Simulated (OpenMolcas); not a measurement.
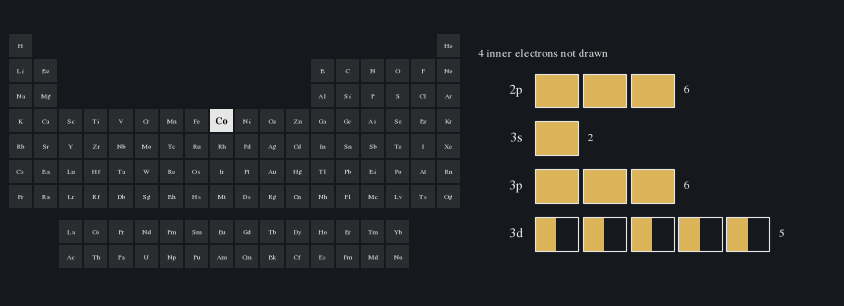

Left, the place of cobalt in the periodic table; right, the outer shells of the leading configuration of the lowest level: a box for each of the 2l + 1 orbitals, shaded by the share of the shell that is filled, with the electron count at the right.

**Multiconfigurational calculation for Co⁴⁺ (part 1 of 2)**

Co⁴⁺, among 4 point charges of −2.5 e at 1.5 Å, square (D4h), whose field is part of the energies. Computed at this level: state-averaged CASSCF, active space 5 electrons in the shell 3d, basis ANO-RCC-VTZP, DKH2 scalar Hamiltonian, spin-orbit coupling by RASSI with atomic mean-field integrals (OpenMolcas).

### Input
```
&GATEWAY
Coord
1

Co 0.0 0.0 0.0
Basis=ANO-RCC-VTZP
Group=XYZ
NoMove
AngMom=0.0 0.0 0.0
AMFI
XField
2 Angstrom 0
1.500000 0.000000 0.000000 -2.500000
0.000000 1.500000 0.000000 -2.500000
&SEWARD
&RASSCF
FileOrb=start.orb
Symmetry=1
Spin=6
nActEl=5 0 0
Inactive=3 6
Ras2=5 0
CIRoot=1 1 1
SDav=1
CIMx=300
Iter=120 100
PrWF=0.3
OrbListing=Nothing
MaxOrb=0
SupSym
1
15 4 5 6 7 8 12 13 14 15 16 17 18 19 20 21
0
>>> COPY $Project.JobIph JOB001
&RASSCF
FileOrb=start.orb
Symmetry=1
Spin=4
nActEl=5 0 0
Inactive=3 6
Ras2=5 0
CIRoot=24 24 1
SDav=24
CIMx=300
Iter=120 100
PrWF=0.3
OrbListing=Nothing
MaxOrb=0
SupSym
1
15 4 5 6 7 8 12 13 14 15 16 17 18 19 20 21
0
>>> COPY $Project.JobIph JOB002
&RASSCF
FileOrb=start.orb
Symmetry=1
Spin=2
nActEl=5 0 0
Inactive=3 6
Ras2=5 0
CIRoot=75 75 1
SDav=75
CIMx=300
Iter=120 100
PrWF=0.3
OrbListing=Nothing
MaxOrb=0
SupSym
1
15 4 5 6 7 8 12 13 14 15 16 17 18 19 20 21
0
>>> COPY $Project.JobIph JOB003
&RASSI
NrOfJobIphs=3 1 24 75
1
1 2 3 4 5 6 7 8 9 10 11 12 13 14 15 16 17 18 19 20 21 22 23 24
1 2 3 4 5 6 7 8 9 10 11 12 13 14 15 16 17 18 19 20 21 22 23 24 25 26 27
28 29 30 31 32 33 34 35 36 37 38 39 40 41 42 43 44 45 46 47 48 49 50 51
52 53 54 55 56 57 58 59 60 61 62 63 64 65 66 67 68 69 70 71 72 73 74 75
IphNames
JOB001
JOB002
JOB003
EJob
SpinOrbit
DIPRint=1.0
SOCoupling=1000.0
Subsets=2
Property=9
'ANGMOM' 1 'ANGMOM' 2 'ANGMOM' 3 'MLTPL  1' 1 'MLTPL  1' 2 'MLTPL  1' 3
'AMFI' 1 'AMFI' 2 'AMFI' 3
SOProperty=3
'ANGMOM' 1 'ANGMOM' 2 'ANGMOM' 3
```

The file start.orb holds starting orbitals from an earlier step. A driver script formed the levels outside the program, from RASSI's spin-orbit matrix and the active-space energies, averaged over the components of each term or state.

Hardware: 1 thread of Arm Neoverse V2, 24 GiB of memory available, shared host.

Run as:
```bash
OMP_NUM_THREADS=1 MOLCAS_MEM=1689 MOLCAS_PROJECT=a pymolcas a.inp > a.log  # once for each step of the input, in one work folder
```

### The program's output (extracts)
```
--- SEWARD ---
Basis set label: CO.ANO-RCC...6S5P3D2F1G.

      Electronic valence basis set:
      ------------------
      Associated Effective Charge  27.000000 au
      Associated Actual Charge     27.000000 au
      Nuclear Model: Point charge

      Shell  nPrim  nBasis  Cartesian Spherical Contaminant
         s      21       6        X
         p      15       5        X
         d      10       3                 X
         f       6       2                 X
         g       4       1                 X
                  Relativistic Douglas-Kroll-Hess integrals:
                    - DKH order of Hamiltonian: 2
                    - DKH order of Properties : 0
                  Atomic mean-field integrals
--- RASSCF ---
Wave function specifications:
      -----------------------------

      Number of closed shell electrons          18
      Number of electrons in active shells       5
      Max number of holes in RAS1 space          0
      Max nr of electrons in RAS3 space          0
      Number of inactive orbitals                9
      Number of active orbitals                  5
      Number of secondary orbitals              45
      Spin quantum number                      2.5
      State symmetry                             1
Orbital specifications:
      -----------------------

      Symmetry species                           1   2
                                                ag  au
      Frozen orbitals                            0   0
      Inactive orbitals                          3   6
      Active orbitals                            5   0
      RAS1 orbitals                              0   0
      RAS2 orbitals                              5   0
      RAS3 orbitals                              0   0
      Secondary orbitals                        22  23
      Deleted orbitals                           0   0
      Number of basis functions                 30  29
      Number of CSFs                             1
      Number of root(s) required                 1
      Iter CI   SX   CI       RASSCF       Energy    max ROT     max BLB   max BLB  Level Ln srch  Step   QN
          iter iter root      energy       change     param      element    value   shift minimum  type update
 Nr of preliminary CI iterations:   1
      Total energies have been shifted. Add                -1000.00 au
        1   1   10    1  -401.43368137    0.00E+00  -2.49E-01*   8  16 1  7.74E-01*  0.00   0.00    SX    NO
        2   1   12    1  -402.13413183   -7.00E-01*  3.17E-02    6  12 2  3.63E-01*  0.35   0.00    SX    NO
        3   1   11    1  -402.17109043   -3.70E-02* -2.09E-02    5  11 2 -5.80E-02*  0.21   0.00    SX    NO
        4   1   11    1  -402.17464551   -3.56E-03* -8.76E-03    6  12 2  3.88E-02*  0.27   0.00    SX    NO
        5   1   10    1  -402.17530141   -6.56E-04* -2.95E-03    5  11 2 -1.38E-02*  0.24   0.70    QN   YES
        6   1    7    1  -402.17544314   -1.42E-04*  3.93E-04    6  12 2  2.11E-04*  0.25   1.00    QN   YES
        7   1    7    1  -402.17544329   -1.47E-07* -1.36E-04    6  12 2  1.16E-04*  0.25   0.69    QN   YES
        8   1    5    1  -402.17544334   -4.70E-08*  3.83E-06    6  12 2  2.39E-05   0.25   1.02    QN   YES
        9   1    4    1  -402.17544334   -1.72E-10  -1.88E-06    6   9 2 -2.54E-06   0.25   1.07    QN   YES
      Convergence after  9 iterations
       10   1    4    1  -402.17544334   -2.73E-12  -1.88E-06    8  21 1  5.38E-07   0.25   1.07    QN   YES
      Natural orbitals and occupation numbers for root  1
      sym 1:   1.000000   1.000000   1.000000   1.000000   1.000000
::    RASSCF root number  1 Total energy:  -1402.17544334
--- RASSCF ---
Wave function specifications:
      -----------------------------

      Number of closed shell electrons          18
      Number of electrons in active shells       5
      Max number of holes in RAS1 space          0
      Max nr of electrons in RAS3 space          0
      Number of inactive orbitals                9
      Number of active orbitals                  5
      Number of secondary orbitals              45
      Spin quantum number                      1.5
      State symmetry                             1
Orbital specifications:
      -----------------------

      Symmetry species                           1   2
                                                ag  au
      Frozen orbitals                            0   0
      Inactive orbitals                          3   6
      Active orbitals                            5   0
      RAS1 orbitals                              0   0
      RAS2 orbitals                              5   0
      RAS3 orbitals                              0   0
      Secondary orbitals                        22  23
      Deleted orbitals                           0   0
      Number of basis functions                 30  29
      Number of CSFs                            24
      Number of root(s) required                24
      Iter CI   SX   CI       RASSCF       Energy    max ROT     max BLB   max BLB  Level Ln srch  Step   QN
          iter iter root      energy       change     param      element    value   shift minimum  type update
 Nr of preliminary CI iterations:   1
      Total energies have been shifted. Add                -1000.00 au
        1   1    8    0  -401.93035193    0.00E+00  -1.48E-02    6  14 1 -2.63E-02*  0.21   0.00    SX    NO
        2   1   11    0  -401.93172148   -1.37E-03*  4.61E-03    4  12 2 -2.15E-02*  0.19   0.00    SX    NO
        3   1   10    0  -401.93187365   -1.52E-04*  2.98E-03    5  11 2  6.28E-03*  0.20   0.00    SX    NO
        4   1   10    0  -401.93190448   -3.08E-05*  1.49E-03    4  12 2 -3.60E-03*  0.19   0.00    SX    NO
        5   1   10    0  -401.93191147   -6.99E-06* -5.61E-04    4  12 2  1.59E-03*  0.19   0.67    QN   YES
        6   1    6    0  -401.93191384   -2.36E-06* -6.94E-05    7  20 1  3.13E-05   0.19   1.00    QN   YES
        7   1    6    0  -401.93191384   -3.21E-09  -2.33E-05    4  12 2 -2.36E-05   0.19   0.66    QN   YES
      Convergence after  7 iterations
        8   1    6    0  -401.93191384   -1.13E-09  -2.33E-05    4  12 2 -1.30E-06   0.19   0.66    QN   YES
      Natural orbitals and occupation numbers for root  1
      sym 1:   1.000730   1.908256   1.014099   0.988630   0.088285
      Natural orbitals and occupation numbers for root  2
      sym 1:   1.014099   1.000730   0.988630   1.908256   0.088285
      Natural orbitals and occupation numbers for root  3
      sym 1:   1.000000   1.000000   1.863194   1.000000   0.136806
::    RASSCF root number  1 Total energy:  -1402.04928518
::    RASSCF root number  2 Total energy:  -1402.04928518
::    RASSCF root number  3 Total energy:  -1402.04357036
::    RASSCF root number  4 Total energy:  -1402.01697168
::    RASSCF root number  5 Total energy:  -1402.01697168
::    RASSCF root number  6 Total energy:  -1402.01492573
::    RASSCF root number  7 Total energy:  -1402.00586671
::    RASSCF root number  8 Total energy:  -1401.98502811
::    RASSCF root number  9 Total energy:  -1401.98062740
::    RASSCF root number 10 Total energy:  -1401.98042801
::    RASSCF root number 11 Total energy:  -1401.98042801
::    RASSCF root number 12 Total energy:  -1401.96270735
::    RASSCF root number 13 Total energy:  -1401.95932937
::    RASSCF root number 14 Total energy:  -1401.93545724
::    RASSCF root number 15 Total energy:  -1401.92849749
::    RASSCF root number 16 Total energy:  -1401.91887716
::    RASSCF root number 17 Total energy:  -1401.91887716
::    RASSCF root number 18 Total energy:  -1401.85382515
::    RASSCF root number 19 Total energy:  -1401.82012332
::    RASSCF root number 20 Total energy:  -1401.82012332
::    RASSCF root number 21 Total energy:  -1401.80378850
::    RASSCF root number 22 Total energy:  -1401.77990316
::    RASSCF root number 23 Total energy:  -1401.77990316
::    RASSCF root number 24 Total energy:  -1401.76113176
--- RASSCF ---
Wave function specifications:
      -----------------------------

      Number of closed shell electrons          18
      Number of electrons in active shells       5
      Max number of holes in RAS1 space          0
      Max nr of electrons in RAS3 space          0
      Number of inactive orbitals                9
      Number of active orbitals                  5
      Number of secondary orbitals              45
      Spin quantum number                      0.5
      State symmetry                             1
Orbital specifications:
      -----------------------

      Symmetry species                           1   2
                                                ag  au
      Frozen orbitals                            0   0
      Inactive orbitals                          3   6
      Active orbitals                            5   0
      RAS1 orbitals                              0   0
      RAS2 orbitals                              5   0
      RAS3 orbitals                              0   0
      Secondary orbitals                        22  23
      Deleted orbitals                           0   0
      Number of basis functions                 30  29
      Number of CSFs                            75
      Number of root(s) required                75
      Iter CI   SX   CI       RASSCF       Energy    max ROT     max BLB   max BLB  Level Ln srch  Step   QN
          iter iter root      energy       change     param      element    value   shift minimum  type update
 Nr of preliminary CI iterations:   1
      Total energies have been shifted. Add                -1000.00 au
        1   1    9    0  -401.78673555    0.00E+00   9.23E-03    6  14 1 -1.54E-02*  0.16   0.00    SX    NO
        2   1   12    0  -401.78721877   -4.83E-04* -3.56E-03    4  12 2 -1.34E-02*  0.14   0.00    SX    NO
        3   1   11    0  -401.78728003   -6.13E-05* -2.41E-03    4  12 2  4.54E-03*  0.15   0.00    SX    NO
        4   1   10    0  -401.78729493   -1.49E-05*  1.57E-03    4  12 2 -2.66E-03*  0.15   0.00    SX    NO
        5   1   10    0  -401.78729910   -4.16E-06* -7.31E-04    4  12 2  1.31E-03*  0.15   0.63    QN   YES
        6   1    8    0  -401.78730120   -2.10E-06* -8.93E-05    6  10 2  5.52E-05   0.15   1.00    QN   YES
        7   1    7    0  -401.78730120   -4.93E-09  -3.26E-05    4  12 2 -3.81E-05   0.15   0.65    QN   YES
      Convergence after  7 iterations
        8   1    7    0  -401.78730120   -2.13E-09  -3.26E-05    4  12 2 -6.95E-07   0.15   0.65    QN   YES
      Natural orbitals and occupation numbers for root  1
      sym 1:   1.028938   1.805612   0.267841   1.805612   0.091997
      Natural orbitals and occupation numbers for root  2
      sym 1:   1.038373   1.081046   0.955163   1.814418   0.111000
      Natural orbitals and occupation numbers for root  3
      sym 1:   1.038373   1.814418   0.955163   1.081046   0.111000
::    RASSCF root number  1 Total energy:  -1401.96322257
::    RASSCF root number  2 Total energy:  -1401.95814497
::    RASSCF root number  3 Total energy:  -1401.95814497
::    RASSCF root number  4 Total energy:  -1401.95474797
::    RASSCF root number  5 Total energy:  -1401.94399052
::    RASSCF root number  6 Total energy:  -1401.94075109
::    RASSCF root number  7 Total energy:  -1401.94075109
::    RASSCF root number  8 Total energy:  -1401.93864018
::    RASSCF root number  9 Total energy:  -1401.93528817
::    RASSCF root number 10 Total energy:  -1401.92846070
::    RASSCF root number 11 Total energy:  -1401.92786627
::    RASSCF root number 12 Total energy:  -1401.92786627
::    RASSCF root number 13 Total energy:  -1401.92359805
::    RASSCF root number 14 Total energy:  -1401.92164798
::    RASSCF root number 15 Total energy:  -1401.92164798
::    RASSCF root number 16 Total energy:  -1401.91559634
::    RASSCF root number 17 Total energy:  -1401.91559634
::    RASSCF root number 18 Total energy:  -1401.91266178
::    RASSCF root number 19 Total energy:  -1401.91131251
::    RASSCF root number 20 Total energy:  -1401.90353239
::    RASSCF root number 21 Total energy:  -1401.90279363
::    RASSCF root number 22 Total energy:  -1401.89415019
::    RASSCF root number 23 Total energy:  -1401.89005020
::    RASSCF root number 24 Total energy:  -1401.88950457
::    RASSCF root number 25 Total energy:  -1401.88878689
::    RASSCF root number 26 Total energy:  -1401.88878689
::    RASSCF root number 27 Total energy:  -1401.88093188
::    RASSCF root number 28 Total energy:  -1401.87279707
::    RASSCF root number 29 Total energy:  -1401.87279707
::    RASSCF root number 30 Total energy:  -1401.86932458
```

(Continued in part 2.) Outcome of the run: converged.

Time and hardware: the OpenMolcas run behind this took 20 s of wall time on one thread of Arm Neoverse V2. The machine was shared, so the time is rough.
